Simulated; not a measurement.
# Ge (Fd-3m, 2 atoms in the cell): from the cell to its phonons

How does Ge (Fd-3m, 2 atoms in the cell) vibrate, and is this structure a minimum?

Main program and level: unnamed code; DFT PBEsol, scalar-relativistic, plane waves, PAW.

## Step 1: The structure

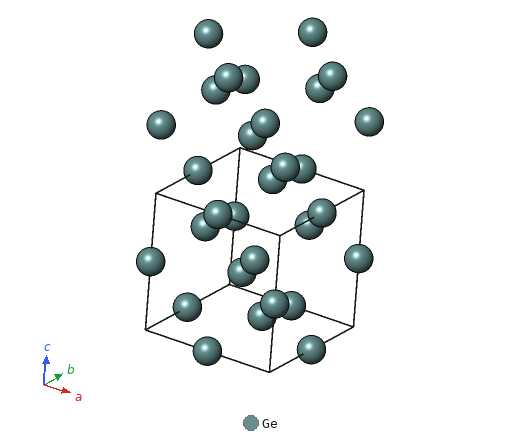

Start, viewed from a free direction; germanium teal. 1×1×2 cells are drawn. This picture shows the conventional cell, with its axes. Some periodic images of atoms are drawn too.

Coordinates:

```cif
data_structure
_symmetry_space_group_name_H-M 'Fd-3m:1'
_symmetry_Int_Tables_number 227
_cell_length_a 5.6578
_cell_length_b 5.6578
_cell_length_c 5.6578
_cell_angle_alpha 90.000
_cell_angle_beta 90.000
_cell_angle_gamma 90.000
_cell_volume 181.11
loop_
_atom_site_label
_atom_site_type_symbol
_atom_site_symmetry_multiplicity
_atom_site_Wyckoff_symbol
_atom_site_fract_x
_atom_site_fract_y
_atom_site_fract_z
_atom_site_occupancy
Ge1 Ge 8 b 0.00000 0.00000 0.50000 1
```

## Step 2: Relaxation

The cell and atoms are relaxed, since residual forces and stress would shift the frequencies.

The input, input.yaml:

```yaml
crystal:
  lattice:
    - [0.0, 2.82891, 2.82891]
    - [2.82891, 0.0, 2.82891]
    - [2.82891, 2.82891, 0.0]
  atoms:
    - { symbol: Ge, position: [0.0, 0.0, 0.0] }
    - { symbol: Ge, position: [0.25, 0.25, 0.25] }
kpoints:
  mp_grid: { grid: [12, 12, 12] }
hamiltonian:
  xc: pbesol
scf:
  occupations: { method: gaussian, width: 0.1 }
output:
  forces: true
  stress: true
  eigenvalues: true
relax:
  adjacent_minimum: "off"
  f_tol: 0.005
  max_steps: 80
  cell: { stress_tol: 0.05 }
```

The run is started by

```bash
> dft run input.yaml --threads 4 --pin off --max-ram 7168MiB --backend cpu --events-out ev --progress --plain --runs-dir out
```

Numbers of over 12 decimals in the logs are rounded to 6 here.

Log:

```text
Engine: dft, x86_64-unknown-linux-gnu
Pseudopotentials: kind: paw
Pseudopotential: Ge, paw, valence charge 14, recommended cutoff 420 eV (normal), Ge.paw
Functional definition: PBEsol
  exchange = pbesol_x
  correlation = pbesol_c
Crystal: 2 atoms, lattice volume = 45.278 Å³
Basis set: ecut = 420 eV, 893 PW (Γ), exchange–correlation on 54×54×54 points (8 copies of the dense FFT grid, shifted against one another)
Bands: 18, of which v1, the nominal top of the filled ones, is band 14 counted from 1 (13 counted from 0)
Symmetry: 48 space group operations
Space group: Fd-3m (ITA 227), of the structure as read, at distance tolerance 3.6e-5 Å
k-points: 72 of 1728
Non-local potential: Ge, projectors of the file, l = 0: 2, l = 1: 2, l = 2: 3, l = 3: 1
PAW form: soft (Blöchl's): semilocal exchange-correlation on the pseudo side does not see the compensation charge
PAW frozen core: Ge, regenerated for the run's functional, and the local potential with it (the file was generated under x = pbe(κ = 0.804, μ = 0.219515), c = pbe(β = 0.066725))
PAW one-centre angular grid: Ge, 590 points (default); XC on 64 Gauss nodes
Initial density: superposition of atomic densities (neutral atoms: chi_scale 0, normalization atom), corrected by the library's trained network
Initial wavefunctions: pseudopotential atomic-orbital guess
Functional: x = pbesol(κ = 0.804, μ = 0.123457), c = pbesol(β = 0.046)
SCF iter   1: F=—  HF=-8506.993620 eV  |F-HF|=—  |Δ(HF+E_count)|=         —  Δρ=2.52e-3  dr2=3.43e-3  ethr=1.77e-3  ⟨swp⟩=5.7  Hψ=6054  notcnv=0
preconditioner: auto → none  [insulator: Δε(μ)=0.113 eV  Ē_g=23.357 eV  σ=0.100 eV  W_gap=0.52  n_scr=14 (ndim 8)  ℏωp=29.2 eV  f_vac=0.080  D(μ)=0.05/eV (n_scr^D=0)  ε∞_Penn≈2.6]
SCF iter   2: F=—  HF=-8506.992171 eV  |F-HF|=—  |Δ(HF+E_count)|=   1.45e-3  Δρ=1.24e-3  dr2=5.51e-4  ethr=1.23e-5  ⟨swp⟩=2.2  Hψ=2365  notcnv=0
SCF iter   3: F=—  HF=-8506.992287 eV  |F-HF|=—  |Δ(HF+E_count)|=   1.15e-4  Δρ=2.61e-4  dr2=2.28e-5  ethr=1.97e-6  ⟨swp⟩=2.0  Hψ=2305  notcnv=0
SCF iter   4: F=—  HF=-8506.992271 eV  |F-HF|=—  |Δ(HF+E_count)|=   1.54e-5  Δρ=1.62e-4  dr2=6.40e-6  ethr=8.15e-8  ⟨swp⟩=2.0  Hψ=2306  notcnv=0
SCF iter   5: F=—  HF=-8506.992265 eV  |F-HF|=—  |Δ(HF+E_count)|=   6.67e-6  Δρ=2.57e-5  dr2=1.64e-7  ethr=2.29e-8  ⟨swp⟩=2.0  Hψ=2305  notcnv=0
SCF iter   6: F=-8506.992265 eV  HF=-8506.992265 eV  |F-HF|=3.24e-10  |Δ(HF+E_count)|=   1.16e-7  Δρ=9.26e-7  dr2=2.69e-10  ethr=3.57e-10  ⟨swp⟩=5.0  Hψ=5811  notcnv=0
SCF 1 converged in 6 iterations: F = -8506.992265 eV  dr2 = 2.69e-10
  greatest PAW one-centre occupation: 0.998 electrons in one spin orbital (limit 2), on the Ge atom at site 1 (counted from 0), in its partial waves of l = 2
relax step   1: F+E_penalty+E_count = -8506.99226451 eV  Δ(F+E_penalty+E_count) = +0.000e0 eV  max|allowed force component| = 9.252e-18 eV/Å  Δτ_max = 0.0000 Å  P = +0.650 GPa  Ω = 45.278 Å³  (6 SCF iters, dr2 threshold 1.00e-7 eV, accepted)
Crystal: 2 atoms, lattice volume = 45.627 Å³
Initial density: handed on by an earlier stage of this run
Initial wavefunctions: those handed on with the density
iter 1 solved again at ethr=3.07e-7 eV; its pass at ethr=3.10e-3 eV (dr2=8.59e-5 eV) is discarded
SCF iter   1: F=—  HF=-8506.993058 eV  |F-HF|=—  |Δ(HF+E_count)|=         —  Δρ=3.46e-4  dr2=6.44e-5  ethr=3.07e-7  ⟨swp⟩=2.0  Hψ=7009  notcnv=0
preconditioner: auto → Kerker (q_TF=auto, 2.515 Å⁻¹)  [metal: Δε(μ)=0.093 eV  Ē_g=23.373 eV  σ=0.100 eV  W_gap=0.43  n_scr=14 (ndim 8)  ℏωp=29.1 eV  f_vac=0.058  D(μ)=0.05/eV (n_scr^D=0)]
SCF iter   2: F=—  HF=-8506.993054 eV  |F-HF|=—  |Δ(HF+E_count)|=   4.09e-6  Δρ=2.36e-4  dr2=3.54e-5  ethr=2.30e-7  ⟨swp⟩=1.0  Hψ=1296  notcnv=0
SCF iter   3: F=—  HF=-8506.993051 eV  |F-HF|=—  |Δ(HF+E_count)|=   2.78e-6  Δρ=5.38e-5  dr2=2.90e-6  ethr=1.26e-7  ⟨swp⟩=1.2  Hψ=1311  notcnv=0
SCF iter   4: F=—  HF=-8506.993053 eV  |F-HF|=—  |Δ(HF+E_count)|=   1.50e-6  Δρ=2.64e-5  dr2=1.66e-7  ethr=7.14e-10  ⟨swp⟩=3.2  Hψ=5396  notcnv=0
SCF iter   5: F=-8506.993053 eV  HF=-8506.993053 eV  |F-HF|=5.38e-8  |Δ(HF+E_count)|=   2.14e-7  Δρ=8.65e-6  dr2=2.44e-8  ethr=5.93e-10  ⟨swp⟩=5.0  Hψ=5709  notcnv=0
SCF 2 converged in 5 iterations: F = -8506.993053 eV  dr2 = 2.44e-8
relax step   2: F+E_penalty+E_count = -8506.99305278 eV  Δ(F+E_penalty+E_count) = -7.883e-4 eV  max|allowed force component| = 8.789e-17 eV/Å  Δτ_max = 0.0000 Å  P = +0.124 GPa  Ω = 45.627 Å³  energy of the carried Pulay correction = -5.089e-5 eV  (5 SCF iters, dr2 threshold 2.00e-7 eV, accepted)
Crystal: 2 atoms, lattice volume = 45.709 Å³
iter 1 solved again at ethr=1.67e-8 eV; its pass at ethr=3.10e-3 eV (dr2=4.66e-6 eV) is discarded
SCF iter   1: F=—  HF=-8506.993077 eV  |F-HF|=—  |Δ(HF+E_count)|=         —  Δρ=7.96e-5  dr2=3.60e-6  ethr=1.67e-8  ⟨swp⟩=2.0  Hψ=7015  notcnv=0
preconditioner: auto → Kerker (q_TF=auto, 2.514 Å⁻¹)  [metal: Δε(μ)=0.088 eV  Ē_g=23.366 eV  σ=0.100 eV  W_gap=0.41  n_scr=14 (ndim 8)  ℏωp=29.1 eV  f_vac=0.058  D(μ)=0.05/eV (n_scr^D=0)]
SCF iter   2: F=—  HF=-8506.993073 eV  |F-HF|=—  |Δ(HF+E_count)|=   3.53e-6  Δρ=5.50e-5  dr2=2.04e-6  ethr=1.29e-8  ⟨swp⟩=1.0  Hψ=1296  notcnv=0
SCF iter   3: F=—  HF=-8506.993073 eV  |F-HF|=—  |Δ(HF+E_count)|=   5.76e-8  Δρ=1.31e-5  dr2=1.06e-7  ethr=7.29e-9  ⟨swp⟩=2.0  Hψ=1580  notcnv=0
SCF iter   4: F=—  HF=-8506.993073 eV  |F-HF|=—  |Δ(HF+E_count)|=   8.74e-8  Δρ=6.92e-6  dr2=1.22e-8  ethr=1.36e-10  ⟨swp⟩=4.0  Hψ=4604  notcnv=0
SCF iter   5: F=-8506.993073 eV  HF=-8506.993073 eV  |F-HF|=2.64e-9  |Δ(HF+E_count)|=   1.20e-8  Δρ=1.60e-6  dr2=1.09e-9  ethr=4.37e-11  ⟨swp⟩=3.2  Hψ=3773  notcnv=0
SCF 3 converged in 5 iterations: F = -8506.993073 eV  dr2 = 1.09e-9
relax step   3: F+E_penalty+E_count = -8506.99307335 eV  Δ(F+E_penalty+E_count) = -2.056e-5 eV  max|allowed force component| = 1.012e-16 eV/Å  Δτ_max = 0.0000 Å  P = +0.002 GPa  Ω = 45.709 Å³  energy of the carried Pulay correction = -6.289e-5 eV  (5 SCF iters, dr2 threshold 3.82e-8 eV, accepted)
Initial wavefunctions: pseudopotential atomic-orbital guess (no wavefunctions were taken with the density)
iter 1 solved again at ethr=2.30e-7 eV; its pass at ethr=3.10e-3 eV (dr2=6.45e-5 eV) is discarded
SCF iter   1: F=—  HF=-8506.993147 eV  |F-HF|=—  |Δ(HF+E_count)|=         —  Δρ=5.83e-6  dr2=3.13e-9  ethr=2.30e-7  ⟨swp⟩=2.4  Hψ=8884  notcnv=0
eigensolver tolerance schedule: the retry pair's looser diagonalisation over-reported the residual by 20614.68 of it (diagonalisation noise at an unbounded share of the residual, at the tolerance the schedule requests for it); recorded, not acted on — ethr = c·dr2/N_el stays at c = 1.0e-1
preconditioner: auto → Kerker (q_TF=auto, 2.514 Å⁻¹)  [metal: Δε(μ)=0.088 eV  Ē_g=23.367 eV  σ=0.100 eV  W_gap=0.41  n_scr=14 (ndim 8)  ℏωp=29.1 eV  f_vac=0.058  D(μ)=0.05/eV (n_scr^D=0)]
SCF iter   2: F=—  HF=-8506.993143 eV  |F-HF|=—  |Δ(HF+E_count)|=   3.70e-6  Δρ=5.60e-6  dr2=5.96e-9  ethr=1.12e-11  ⟨swp⟩=3.0  Hψ=3116  notcnv=0
SCF iter   3: F=—  HF=-8506.993143 eV  |F-HF|=—  |Δ(HF+E_count)|=   2.22e-9  Δρ=2.66e-6  dr2=1.44e-9  ethr=1.12e-11  ⟨swp⟩=2.0  Hψ=2179  notcnv=0
SCF iter   4: F=—  HF=-8506.993143 eV  |F-HF|=—  |Δ(HF+E_count)|=  5.40e-10  Δρ=2.92e-7  dr2=4.18e-11  ethr=5.14e-12  ⟨swp⟩=2.0  Hψ=1517  notcnv=0
SCF iter   5: F=-8506.993143 eV  HF=-8506.993143 eV  |F-HF|=9.09e-12  |Δ(HF+E_count)|=  8.37e-11  Δρ=1.23e-7  dr2=9.87e-12  ethr=1.00e-12  ⟨swp⟩=5.0  Hψ=4905  notcnv=0
SCF 4 converged in 5 iterations: F = -8506.993143 eV  dr2 = 9.87e-12
relax step   4: F+E_penalty+E_count = -8506.99314292 eV  Δ(F+E_penalty+E_count) = -6.957e-5 eV  max|allowed force component| = 4.568e-17 eV/Å  Δτ_max = 0.0000 Å  P = +0.002 GPa  Ω = 45.709 Å³  stress off target by 2.11e-3 GPa  SCF on the basis re-selected at this cell (its energy is not comparable with the rows above)  (5 SCF iters)
basis re-selected at this cell: Δ(F+E_penalty+E_count) = -6.957e-5 eV, ΔP = -0.000 GPa vs the last step (what re-selecting the basis moved, of the pressure what is left beyond the Pulay correction that the steps carried, after the strain that the cell walked since its last selection, with what the two solves' SCF thresholds leave and, on support functions, any second-order correction that the steps lacked; it is no m [...]
SCF converged after 5 iterations
Free energy (F): -8506.993143 eV
Harris-Foulkes:  -8506.993143 eV  (|F-HF|=9.09e-12)
Internal energy: -8506.992881 eV  (E = F + TS)
E sigma→0 (E₀):  -8506.993012 eV
Entropy (-TS):   -0.000262 eV (-0.131 meV/atom)
Fermi energy:    8.321799 eV
--- Per-component energies (eV) ---
  E_band       = -305.510072
  E_kinetic    = 222.988031
  E_local      = -4957.832617  (includes V_loc(G=0)·N_el)
  E_nonlocal   = 840.244648
  E_hartree    = 2172.516270
  E_xc         = -149.891494
  E_vxc        = -129.403600  (∫ρ·V_xc dr)
  E_paw        = -3958.200306  (= ΣΔE_a)
  E_vpaw       = -626.539941  (= ΣTr[D̂ρ^β])
  E_aug_tail   = 0.000812  (compensation charges beyond the density's cutoff)
  E_ewald      = -2678.654098
  E_core_change = 1.835872  (= ΣΔE_core)
  E_smearing   = -0.000262  (= −TS)
  E_closure    = -0.000000  (closes the sum)
  Σ components = -8506.993143   (vs F -8506.993143, Δ=0.00e0)
--- Forces (eV/Å), atoms counted from 1 ---
  atom   1  Ge     0.00000000     0.00000000    -0.00000000
  atom   2  Ge    -0.00000000    -0.00000000     0.00000000
  max |Σ_I F_I| component: 2.54e-17 eV/Å
--- Stress (GPa, compression-positive) ---
        0.002108       0.000000      -0.000000
       -0.000000       0.002108       0.000000
       -0.000000       0.000000       0.002108
  P = ⅓ Tr σ = 0.0021 GPa (0.021 kbar)
--- Band table (eV; the first three rows and the last of 72) ---
  k-point 0: bands = [... 10 lower, -4.4071, 8.2126, 8.3158, 8.3158, 8.3158, 10.8382, 10.8382, 10.8382]
  k-point 1: bands = [... 10 lower, -4.3228, 6.7376, 8.1500, 8.1500, 9.1994, 11.0594, 11.0594, 11.2110]
  k-point 2: bands = [... 10 lower, -4.0730, 5.1244, 7.7976, 7.7976, 9.1878, 11.5239, 11.5239, 12.3827]
  k-point 71: bands = [... 10 lower, -0.4524, -0.4524, 4.4241, 4.4241, 12.5590, 12.5590, 12.9424, 12.9424]
--- Relaxed structure (3 steps of the walk, 3 accepted, 1 SCFs on fresh bases) ---
  F+E_penalty+E_count = -8506.99314292 eV   max|allowed force component| = 4.568e-17 eV/Å   (the final SCF, on the basis selected at the relaxed cell)
  cell:  # Å, volume = 45.7094 Å³
    - [0, 2.837866, 2.837866]
    - [2.837866, 0, 2.837866]
    - [2.837866, 2.837866, 0]
  atoms:
    - { symbol: Ge, position: [0, 0, 0] }
    - { symbol: Ge, position: [0.25, 0.25, 0.25] }
```

Run time: 4 s. Hardware: 4 threads of AMD EPYC 7R43, shared host; peak memory 0.43 GiB.

Relaxation path:

```
step  energy less that of the first step (eV)  largest force component (eV/Å)  pressure (GPa)  volume (Å³)
   1                                   0.0000                          0.0000            0.65        45.28
   2                                  -0.0008                          0.0000            0.12        45.63
   3                                  -0.0008                          0.0000            0.00        45.71
  4*                                  -0.0009                          0.0000            0.00        45.71
```

Relaxation steps marked * repeat the geometry before them on a plane-wave basis chosen anew for their cell, so energy and pressure can jump there.

The run keeps the 48 symmetry operations that it works with, so distortions that break them were not tested.

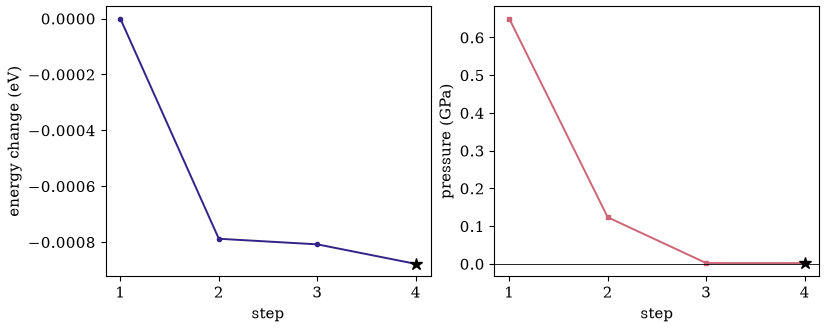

Energy and pressure along the relaxation. Stars mark steps on a basis chosen anew.

```
conventional cell, symmetrised  before  after  change
                         a (Å)   5.658  5.676  +0.3 %
                         b (Å)   5.658  5.676  +0.3 %
                         c (Å)   5.658  5.676  +0.3 %
              volume (Å³/atom)   22.64  22.85  +1.0 %
```

Final coordinates:

```cif
data_structure
_symmetry_space_group_name_H-M 'P 1'
_symmetry_Int_Tables_number 1
_cell_length_a 4.0133
_cell_length_b 4.0133
_cell_length_c 4.0133
_cell_angle_alpha 60.000
_cell_angle_beta 60.000
_cell_angle_gamma 60.000
_cell_volume 45.71
loop_
_atom_site_label
_atom_site_type_symbol
_atom_site_fract_x
_atom_site_fract_y
_atom_site_fract_z
_atom_site_occupancy
Ge1 Ge 0.00000 0.00000 0.00000 1
Ge2 Ge 0.25000 0.25000 0.25000 1
```

This step gave:

```yaml
pressure: 0.002108 GPa
volume_per_atom: 22.85 Å³
gap_on_the_k_mesh: 0 eV
```

In this step the volume went from 22.64 to 22.85 Å³/atom.

## Step 3: Relaxing to small forces for the phonons

Phonons need a cell at rest on their own settings, so the relaxation is repeated with tight tolerances on forces and stress, using the mesh and the filling of the phonon run that follows.

input.yaml, the sections that differ from step 2:

```yaml
crystal:
  lattice:
    - [0.0, 2.8378663191, 2.8378663191]
    - [2.8378663191, 0.0, 2.8378663191]
    - [2.8378663191, 2.8378663191, 0.0]
  atoms:
    - { symbol: Ge, position: [0.0, 0.0, 0.0] }
    - { symbol: Ge, position: [0.25, 0.25, 0.25] }
scf:
  occupations: { method: methfessel_paxton, width: 0.15 }
relax:
  adjacent_minimum: "off"
  f_tol: 0.001
  max_steps: 60
  cell: { stress_tol: 0.01 }
# kpoints, hamiltonian, output: as in step 2
```

Log:

```text
[...]
Crystal: 2 atoms, lattice volume = 45.709 Å³
Basis set: ecut = 420 eV, 893 PW (Γ), exchange–correlation on 54×54×54 points (8 copies of the dense FFT grid, shifted against one another)
Bands: 18, of which v1, the nominal top of the filled ones, is band 14 counted from 1 (13 counted from 0)
[... 1 set-up line as in the run before ...]
[...]
k-points: 72 of 1728
[...]
k-point 71: bands = [... 10 lower, -0.4522, -0.4522, 4.4243, 4.4243, 12.5591, 12.5591, 12.9425, 12.9425]
--- Relaxed structure (1 steps of the walk, 1 accepted, 1 SCFs on fresh bases) ---
[...]
cell:  # Å, volume = 45.7094 Å³
    - [0.0, 2.8378663191, 2.8378663191]
    - [2.8378663191, 0.0, 2.8378663191]
    - [2.8378663191, 2.8378663191, 0.0]
  atoms:
    - { symbol: Ge, position: [0.0, 0.0, 0.0] }
    - { symbol: Ge, position: [0.25, 0.25, 0.25] }
[key lines of the parts left out:]
SCF converged after 5 iterations
Free energy (F): -8506.992910 eV
Fermi energy:    8.305778 eV
P = ⅓ Tr σ = -0.0079 GPa (-0.079 kbar)
```

It took 2.2 s on 4 threads; peak memory 0.41 GiB; 7.3 s of CPU time.

Little changed from the start: no atom moved by 0.005 Å and no cell edge by 0.1 %.

Numbers from this step:

* pressure: -0.007896 GPa

The forces vanish by symmetry and the pressure is -0.008 GPa, within the tolerances set. The cell now holds 22.85 Å³/atom.

## Step 4: Linear response at the zone centre

The zone centre is the only wavevector solved here; it holds the modes that light can see, as far as symmetry allows. No field response is asked, since the mesh shows no gap.

input.yaml: that of step 3 with these lines changed.

```diff
@@ -15,9 +15,4 @@
 output:
-  forces: true
-  stress: true
   eigenvalues: true
-relax:
-  adjacent_minimum: "off"
-  f_tol: 0.001
-  max_steps: 60
-  cell: { stress_tol: 0.01 }
+phonons:
+  method: dfpt
```

Log:

```text
zone centre: on kpoints.mp_grid the ground state, and the responses unless they are solved on pairs of k-points, stand on 163 of the mesh's 1728 k-points, reduced under 8 symmetry operations, with k and −k counted as one. Each operation leaves every solved displacement unchanged or reverses it
[...]
Crystal: 2 atoms, lattice volume = 45.709 Å³
Basis set: ecut = 420 eV, 893 PW (Γ), exchange–correlation on 64×64×64 points (8 copies of the dense FFT grid, shifted against one another)
Bands: 18, of which v1, the nominal top of the filled ones, is band 14 counted from 1 (13 counted from 0)
[... 1 set-up line as in the run before ...]
k-points: 163 of 1728 (irreducible under 8 space group operations, time reversal used)
[...]
SCF iter   1: F=—  HF=-8506.994261 eV  |F-HF|=—  |Δ(HF+E_count)|=         —  Δρ=2.57e-3  dr2=3.69e-3  ethr=1.77e-3  ⟨swp⟩=5.2  Hψ=13468  notcnv=0
[...]
SCF iter  10: F=-8506.992910 eV  HF=-8506.992910 eV  |F-HF|=1.82e-12  |Δ(HF+E_count)|=  3.46e-11  S|Δr|=    0.00e0  Δρ=1.68e-8  dr2=7.25e-14  ethr=1.00e-12  ⟨swp⟩=5.0  Hψ=12580  notcnv=0
SCF 1 converged in 10 iterations: F = -8506.992910 eV  dr2 = 7.25e-14
[...]
DFPT response loops at Γ: preconditioner auto → Kerker (q_TF=auto, 2.514 Å⁻¹) (partly filled bands, converged f_vac=0.058); β = 1.00, the filter's whole step (`scf.mixing.beta` (0.50) is not read by the response loops under this deck's `scf.mixing.preconditioner`; to damp them name `kerker` or `kerker_dos`, under which they read `scf.mixing.beta`, and type it under 1.00, their step now; both keys bind the ground state too); Broyden in place of MSR1
SCF converged after 10 iterations
[...]
Free energy (F): -8506.992910 eV
[...]
Internal energy: -8506.993184 eV  (E = F + TS)
E sigma→0 (E₀):  -8506.992978 eV
Entropy (-TS):   0.000274 eV (0.137 meV/atom)
Fermi energy:    8.305778 eV
[...]
--- Band table (eV; the first three rows and the last of 163) ---
  k-point 0: bands = [... 10 lower, -4.4069, 8.2128, 8.3160, 8.3160, 8.3160, 10.8383, 10.8383, 10.8383]
  k-point 1: bands = [... 10 lower, -4.3226, 6.7378, 8.1501, 8.1501, 9.1995, 11.0595, 11.0595, 11.2111]
  k-point 2: bands = [... 10 lower, -4.0729, 5.1245, 7.7978, 7.7978, 9.1879, 11.5240, 11.5240, 12.3829]
  k-point 162: bands = [... 10 lower, -0.4522, -0.4522, 4.4243, 4.4243, 12.5591, 12.5591, 12.9425, 12.9425]
--- Phonons (Γ-DFPT): 1 representative perturbation + reference, on 163 of 1728 k-points (Σ response iterations 3) ---
  k mesh reduced under 8 symmetry operations, with k and −k counted as one. Each operation leaves every solved displacement unchanged or reverses it
  ASR residual: 4.892e-6 → 0.000e0 eV/Å²; symmetrization residual: 1.393e-12 eV/Å²
  ASR residual per site (eV/Å²): 4.89e-6 4.89e-6
  Γ frequencies (cm⁻¹): 0.00 0.00 0.00 283.16 283.16 283.16
  non-analytic LO–TO correction: not included (Born effective charges unavailable; polar crystals: no LO–TO splitting at Γ)
```

The job ended after 7.7 s (4 threads; peak memory 0.73 GiB).

The column dr2 measures how far the density is from self-consistency, as an energy; F and HF (Harris–Foulkes) agree once it is small.

This step gave:

* sum-rule residual before enforcement: 4.89e-6 eV/Å²
* point group: m-3m
* highest optical mode at the zone centre (no LO-TO term): 283.2 cm⁻¹
* lowest optical zone-centre mode: 283.2 cm⁻¹

Patterns of degenerate modes are one choice out of their space. Modes at Γ:

```
mode  frequency (cm⁻¹)  symmetry
   1               0.0  acoustic
   2               0.0  acoustic
   3               0.0  acoustic
   4             283.2       T2g
   5             283.2       T2g
   6             283.2       T2g
```

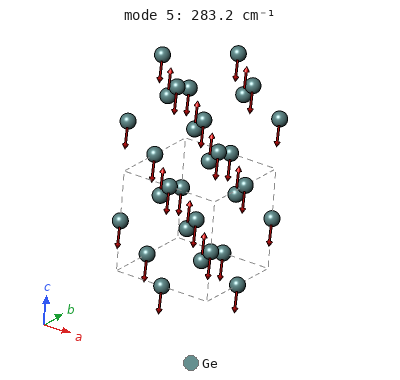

Displacement patterns of mode 5 at Γ; arrows are exaggerated. 1×1×2 conventional cells are drawn. Some periodic images of atoms are drawn too.

Before it was imposed, the acoustic sum rule was missed by 4.9e-6 eV/Å². Small misses are needed for a sound result but don't prove that mesh and cutoff are converged. The lowest optical mode is real, 283 cm⁻¹.

## Step 5: Summary of results

- space group after relaxation (within 0.01 Å): Fd-3m
- volume per atom: 22.9 Å³
- electronic character: no gap on this mesh
- highest optical mode at the zone centre (no LO-TO term): 283 cm⁻¹
- lowest optical zone-centre mode: 283 cm⁻¹
- imaginary modes at Γ (the only wavevector solved): none

**Reading.** The structure is stable against zone-centre distortions, since no mode there is imaginary; other wavevectors were not solved, so zone-boundary instabilities are untested. The optical modes at Γ form one degenerate level at 283 cm⁻¹. No dispersion was computed. Where the functional closes the gap at Γ, the partly filled states at that one point of a Γ-centred mesh soften the zone-centre modes by up to a few per cent. With no gap, or one that is small against the smearing, the frequencies hang on the k mesh and the smearing, most of all near Kohn anomalies. These are harmonic frequencies at zero temperature: anharmonic shifts, linewidths and thermal expansion are left out.

[Logs are printed without paths, hosts, clocks, repeated set-up lines and the standing remarks that a program may print on its own settings, such as how far it seeks lower states.]

[Hosts, paths, dates, database ids (printed as entryN), source tags and the programs' standing remarks are cut or masked in the printed files.]
